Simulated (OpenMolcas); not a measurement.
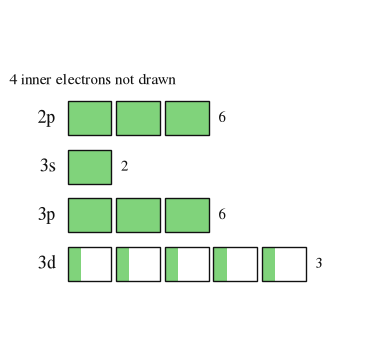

**Figure 1.** The outer shells of the leading configuration of the lowest level: a box for each of the 2l + 1 orbitals, shaded by the share of the shell that is filled, with the electron count at the right.

Multiconfigurational calculation, with input and output: Mn⁴⁺

Mn⁴⁺, among 3 point charges of −2 e at 1.92 Å, trigonal planar (D3h), whose field is part of the energies. Computed at this level: state-averaged SS-CASPT2, IPEA shift 0.25, imaginary shift 0.1 hartree, closed shells 3s 3p correlated, active space 3 electrons in the shell 3d, basis ANO-RCC-VTZP, DKH2 scalar Hamiltonian, spin-orbit coupling by RASSI with atomic mean-field integrals (OpenMolcas).

**Input file**
```
&GATEWAY
Coord
1

Mn 0.0 0.0 0.0
Basis=ANO-RCC-VTZP
Group=NoSym
NoMove
AngMom=0.0 0.0 0.0
AMFI
XField
3 Angstrom 0
1.920000 0.000000 0.000000 -2.000000
-0.960000 1.662769 0.000000 -2.000000
-0.960000 -1.662769 0.000000 -2.000000
&SEWARD
&RASSCF
FileOrb=start.orb
Symmetry=1
Spin=4
nActEl=3 0 0
Inactive=9
Ras2=5
CIRoot=10 10 1
SDav=10
CIMx=300
Iter=120 100
PrWF=0.3
OrbListing=Nothing
MaxOrb=0
>>> COPY $Project.JobIph JOB001
&RASSCF
FileOrb=start.orb
Symmetry=1
Spin=2
nActEl=3 0 0
Inactive=9
Ras2=5
CIRoot=40 40 1
SDav=40
CIMx=300
Iter=120 100
PrWF=0.3
OrbListing=Nothing
MaxOrb=0
>>> COPY $Project.JobIph JOB002
&RASSI
NrOfJobIphs=2 10 40
1 2 3 4 5 6 7 8 9 10
1 2 3 4 5 6 7 8 9 10 11 12 13 14 15 16 17 18 19 20 21 22 23 24 25 26 27
28 29 30 31 32 33 34 35 36 37 38 39 40
IphNames
JOB001
JOB002
EJob
SpinOrbit
DIPRint=1.0
SOCoupling=1000.0
Subsets=2
Property=9
'ANGMOM' 1 'ANGMOM' 2 'ANGMOM' 3 'MLTPL  1' 1 'MLTPL  1' 2 'MLTPL  1' 3
'AMFI' 1 'AMFI' 2 'AMFI' 3
SOProperty=3
'ANGMOM' 1 'ANGMOM' 2 'ANGMOM' 3
>>> COPY JOB001 $Project.JobIph
&CASPT2
Multistate=10 1 2 3 4 5 6 7 8 9 10
NoMult
Frozen=5
IPEA=0.25
Imaginary=0.1
MaxIter=60
WThr=0.0 0.3 0.05
PrWF=0.5
NoMix
>>> COPY JOB002 $Project.JobIph
&CASPT2
Multistate=40 1 2 3 4 5 6 7 8 9 10 11 12 13 14 15 16 17 18 19 20 21 22
23 24 25 26 27 28 29 30 31 32 33 34 35 36 37 38 39 40
NoMult
Frozen=5
IPEA=0.25
Imaginary=0.1
MaxIter=60
WThr=0.0 0.3 0.05
PrWF=0.5
NoMix
```

The file start.orb holds starting orbitals from an earlier step. A driver script formed the levels outside the program, from RASSI's spin-orbit matrix and the CASPT2 energies (for multi-state variants, the effective Hamiltonian), averaged over the components of each term or state. The log and the time are those of the CASPT2 step.

Hardware: 1 thread of Intel Xeon (Sapphire Rapids), 16 GiB of memory available, shared host.

Run as:
```bash
OMP_NUM_THREADS=1 MOLCAS_MEM=1689 MOLCAS_PROJECT=a pymolcas a.inp > a.log  # once for each step of the input, in one work folder
```

**Output (extracts)**
```
--- CASPT2 ---
Orbital specifications:
      -----------------------

      Symmetry species                           1
                                                 a
      Frozen orbitals                            5
      Inactive orbitals                          4
      Active orbitals                            5
      Secondary orbitals                        45
      Deleted orbitals                           0
      Number of basis functions                 59
Type of calculation                        SS-CASPT2
      Fock operator                              state-specific
      IPEA shift                                 0.25
      Real shift                                 0.00
      Imaginary shift                            0.10
      The input orbitals will be transformed to quasi-canonical
Reference energy:       -1160.1880732527
      E2 (Non-variational):      -0.3284795790
      Shift correction:          -0.0000589046
      E2 (Variational):          -0.3285384836
      Total energy:           -1160.5166117363
      Residual norm:              0.0000001205
      Reference weight:           0.96142
      Contributions to the CASPT2 correlation energy
      Active & Virtual Only:         -0.0197029199
      One Inactive Excited:          -0.1508395656
      Two Inactive Excited:          -0.1579370936
Reference energy:       -1160.1880498523
      E2 (Non-variational):      -0.3284867456
      Shift correction:          -0.0000588129
      E2 (Variational):          -0.3285455585
      Total energy:           -1160.5165954108
      Residual norm:              0.0000001205
      Reference weight:           0.96142
      Contributions to the CASPT2 correlation energy
      Active & Virtual Only:         -0.0196970632
      One Inactive Excited:          -0.1508527611
      Two Inactive Excited:          -0.1579369213
::    CASPT2 Root  1     Total energy:  -1160.51661174
::    CASPT2 Root  2     Total energy:  -1160.51659541
::    CASPT2 Root  3     Total energy:  -1160.50501809
::    CASPT2 Root  4     Total energy:  -1160.50552454
::    CASPT2 Root  5     Total energy:  -1160.50916673
::    CASPT2 Root  6     Total energy:  -1160.50503281
::    CASPT2 Root  7     Total energy:  -1160.50503276
::    CASPT2 Root  8     Total energy:  -1160.44690058
::    CASPT2 Root  9     Total energy:  -1160.41268805
::    CASPT2 Root 10     Total energy:  -1160.41268799
--- CASPT2 ---
Orbital specifications:
      -----------------------

      Symmetry species                           1
                                                 a
      Frozen orbitals                            5
      Inactive orbitals                          4
      Active orbitals                            5
      Secondary orbitals                        45
      Deleted orbitals                           0
      Number of basis functions                 59
Type of calculation                        SS-CASPT2
      Fock operator                              state-specific
      IPEA shift                                 0.25
      Real shift                                 0.00
      Imaginary shift                            0.10
      The input orbitals will be transformed to quasi-canonical
Reference energy:       -1160.0959520876
      E2 (Non-variational):      -0.3400389381
      Shift correction:          -0.0000671286
      E2 (Variational):          -0.3401060667
      Total energy:           -1160.4360581543
      Residual norm:              0.0000006713
      Reference weight:           0.95906
      Contributions to the CASPT2 correlation energy
      Active & Virtual Only:         -0.0260480872
      One Inactive Excited:          -0.1540487043
      Two Inactive Excited:          -0.1599421466
Reference energy:       -1160.0952079762
      E2 (Non-variational):      -0.3404456087
      Shift correction:          -0.0000666408
      E2 (Variational):          -0.3405122495
      Total energy:           -1160.4357202257
      Residual norm:              0.0000007862
      Reference weight:           0.95897
      Contributions to the CASPT2 correlation energy
      Active & Virtual Only:         -0.0262766803
      One Inactive Excited:          -0.1537200128
      Two Inactive Excited:          -0.1604489155
::    CASPT2 Root  1     Total energy:  -1160.43605815
::    CASPT2 Root  2     Total energy:  -1160.43572023
::    CASPT2 Root  3     Total energy:  -1160.43572014
::    CASPT2 Root  4     Total energy:  -1160.43070721
::    CASPT2 Root  5     Total energy:  -1160.43071313
::    CASPT2 Root  6     Total energy:  -1160.42749615
::    CASPT2 Root  7     Total energy:  -1160.42747546
::    CASPT2 Root  8     Total energy:  -1160.42062551
::    CASPT2 Root  9     Total energy:  -1160.42062040
::    CASPT2 Root 10     Total energy:  -1160.41858850
::    CASPT2 Root 11     Total energy:  -1160.41567382
::    CASPT2 Root 12     Total energy:  -1160.41567384
::    CASPT2 Root 13     Total energy:  -1160.41249677
::    CASPT2 Root 14     Total energy:  -1160.41235540
::    CASPT2 Root 15     Total energy:  -1160.41593740
::    CASPT2 Root 16     Total energy:  -1160.41593752
::    CASPT2 Root 17     Total energy:  -1160.40679813
::    CASPT2 Root 18     Total energy:  -1160.40676035
::    CASPT2 Root 19     Total energy:  -1160.39497737
::    CASPT2 Root 20     Total energy:  -1160.39497476
::    CASPT2 Root 21     Total energy:  -1160.39627357
::    CASPT2 Root 22     Total energy:  -1160.37496042
::    CASPT2 Root 23     Total energy:  -1160.37496352
::    CASPT2 Root 24     Total energy:  -1160.38674770
::    CASPT2 Root 25     Total energy:  -1160.38675347
::    CASPT2 Root 26     Total energy:  -1160.38396934
::    CASPT2 Root 27     Total energy:  -1160.36297707
::    CASPT2 Root 28     Total energy:  -1160.36297698
::    CASPT2 Root 29     Total energy:  -1160.32102930
::    CASPT2 Root 30     Total energy:  -1160.32086510
```

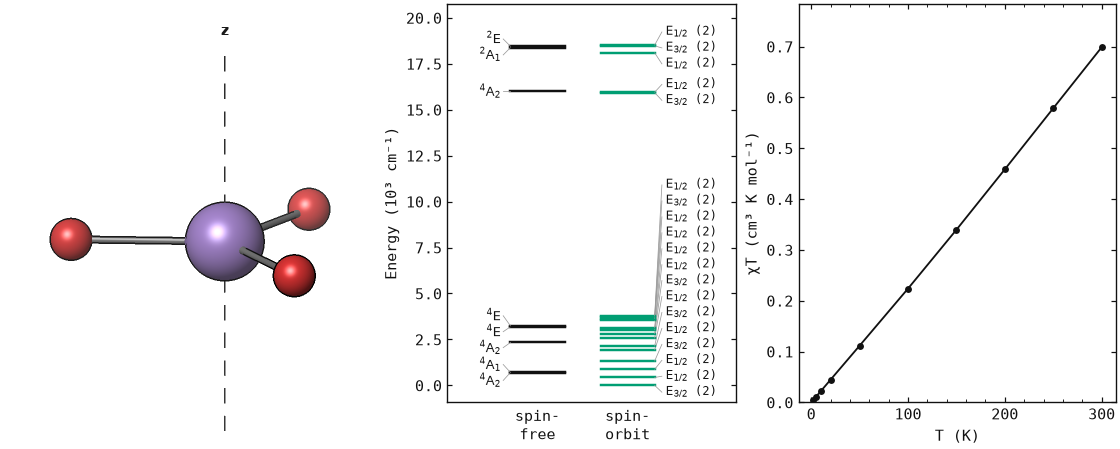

**Figure 2.** Mn⁴⁺ (3d³) among 3 point charges of −2 e at 1.92 Å, arranged as: trigonal planar (D3h), with its levels and susceptibility. Labels give the representation in O, Td, D4 or D3 as the site allows (double group for half-integer spin) where it could be assigned and, in brackets, the degeneracy; spin-free states, where drawn, share the zero of the spin-orbit levels. Powder susceptibility by Van Vleck's formula. The ground level is E₃/₂, a Kramers doublet, 100 % from states of spin multiplicity 4. Its principal g values are all close to zero. The next level lies at 432 cm⁻¹ (E₁/₂). The lowest spin-free state is ⁴A₂, from the free-ion F term; of the same spin there follow at 4 cm⁻¹ (⁴A₁), 1,630 cm⁻¹ (⁴A₂) and 2,490 cm⁻¹ (⁴E) above it. χT is close to 0 cm³ K mol⁻¹ at 2 K and 0.699 at 300 K, an effective moment of 2.36 μB.

**Results in brief**

| quantity | value |
| --- | --- |
| outcome | converged |
| energy of the lowest spin-free term | −1160.51661 hartree |
| energy of the lowest spin-orbit level | −1160.51980 hartree |
| CASPT2 correlation energy | −0.3285 hartree |
| largest spread among components of a term | 111.2 cm⁻¹ |
| lowest reference weight | 0.954 |
| wall time | 11 s |
| peak memory | 0.37 GiB |

**Notes**

The components of ⁴E, which symmetry makes degenerate, are split by 111 cm⁻¹ in CASPT2. This is an artefact; the levels of such states rest on averages and are uncertain by about as much. To bear in mind: point charges lack covalency, field too small at true ligand charges.
